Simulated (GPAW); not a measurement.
CuBiSeO (P4/nmm), treated twice.

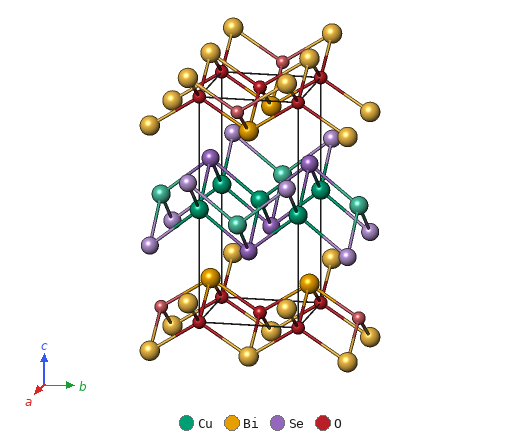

The structure (copper teal, bismuth orange, selenium purple, oxygen red). Some periodic images of atoms are drawn too.

```
Cu Bi Se O
1.0
     3.94971    0.00000    0.00000
     0.00000    3.94971    0.00000
     0.00000    0.00000    9.06750
Cu Bi Se O
2 2 2 2
Direct
  0.00000 0.00000 0.50000
  0.50000 0.50000 0.50000
  0.00000 0.50000 0.86018
  0.50000 0.00000 0.13982
  0.50000 0.00000 0.67282
  0.00000 0.50000 0.32718
  0.50000 0.50000 0.00000
  0.00000 0.00000 0.00000
```

The cell and positions are those that the Materials Project relaxed with its own functionals (PBE, PBE+U or r2SCAN), kept fixed. Spin-orbit coupling is left out unless a run names it.

The first (GPAW, G0W0 on LDA, PAW, 4×4×2 mesh, 422 bands, screening to 120 eV, Godby-Needs plasmon pole) moved the gap on the mesh from 0.13 eV to 0.71 eV.

What gap does the second give (GPAW, one-shot HSE06 on LDA, PAW, 4×4×2 mesh, static)?

1.55 eV, that is +0.83 eV from the first. A hybrid holds a fixed share of exchange, and no screening is computed.

The 4×4×2 mesh is coarse for this cell, which bears on the long-range parts of exchange and screening.

Wall times in the study that this comes from, which may hold more runs than are used here (GPAW, CuBiSeO, 8 atoms, cutoff 600 eV), all on 4 MPI ranks of Intel Xeon Platinum 8488C (Sapphire Rapids), shared host:

| run | level | k-mesh | bands | screening cutoff | frequencies | wall time |
| --- | --- | --- | --- | --- | --- | --- |
| SCF | LDA | 6×6×4 | – | – | – | 33 s |
| states at fixed density | LDA | 4×4×2 | 918 | – | – | 3.4 min |
| G0W0 | LDA | 4×4×2 | 422 | 120 eV | plasmon pole | 10 min |
| hybrid levels | HSE06 on LDA | 4×4×2 | – | – | – | 8.3 s |

Each time is that of one step. Some steps read the files of earlier runs, which need not all be listed here.

[Paths, hosts, dates, memory and timing lines, banners, echoed tables and standing remarks are left out of the program output.]

[Logs are printed without paths, hosts, clocks, repeated set-up lines and the standing remarks that a program may print on its own settings, such as how far it seeks lower states.]

[Runs of the session that timed out or met a known fault of the program may be left out.]

[Hosts, paths, dates, database ids (printed as entryN), source tags and the programs' standing remarks are cut or masked in the printed files.]
